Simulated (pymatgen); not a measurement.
# MoS₂ seen with X-rays and with neutrons

MoS₂ in the hexagonal space group P6₃/mmc; a = 3.169 Å and c = 12.324 Å. The two patterns below are simulations from the same structure, for Cu Kα radiation (1.5418 Å) and neutrons of 2.0775 Å (without magnetic scattering). The axis Q = 4π sin θ/λ doesn’t depend on the wavelength, so lines of the same planes stand at the same place.

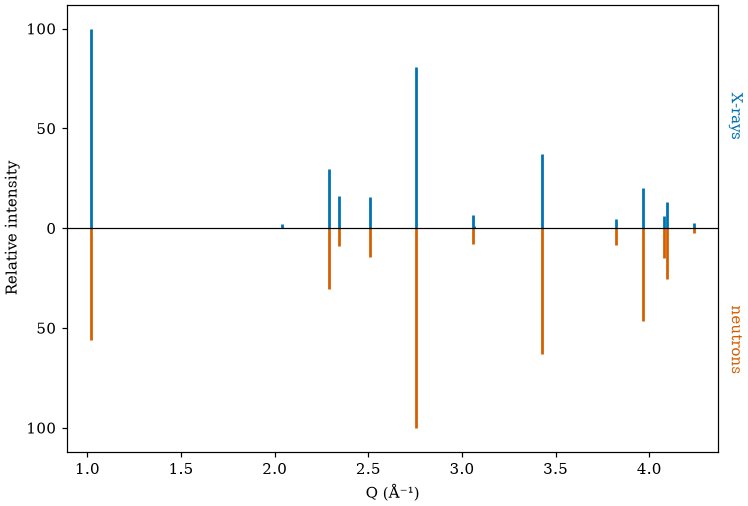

In the range that both cover, (002) (d = 6.162 Å) is the strongest line with X-rays and (103) (d = 2.282 Å) with neutrons. (110) goes from 20 % with X-rays to 46 % with neutrons. (002) goes from 100 % with X-rays to 56 % with neutrons. X-rays scatter from electrons, so Mo with 42 of them outweighs S with 16, and the atoms' scattering falls off towards high Q. Neutrons scatter from nuclei, without such a fall-off, and with scattering lengths that have nothing to do with the number of electrons: 6.7 fm for Mo and 2.8 fm for S. The X-ray pattern was computed with the atoms at rest, the neutron pattern with B factors of 0.5 to 0.7 Å². Both patterns are scaled to their strongest line in the range shown; lines under about 0.5 % are missing.

Wall times of the underlying runs (pymatgen, MoS2), all on 1 thread of Intel Xeon Platinum 8488C (Sapphire Rapids), shared host:

| run | wall time |
| --- | --- |
| X-ray powder pattern | 2.4 s |
| neutron powder pattern | 2 s |
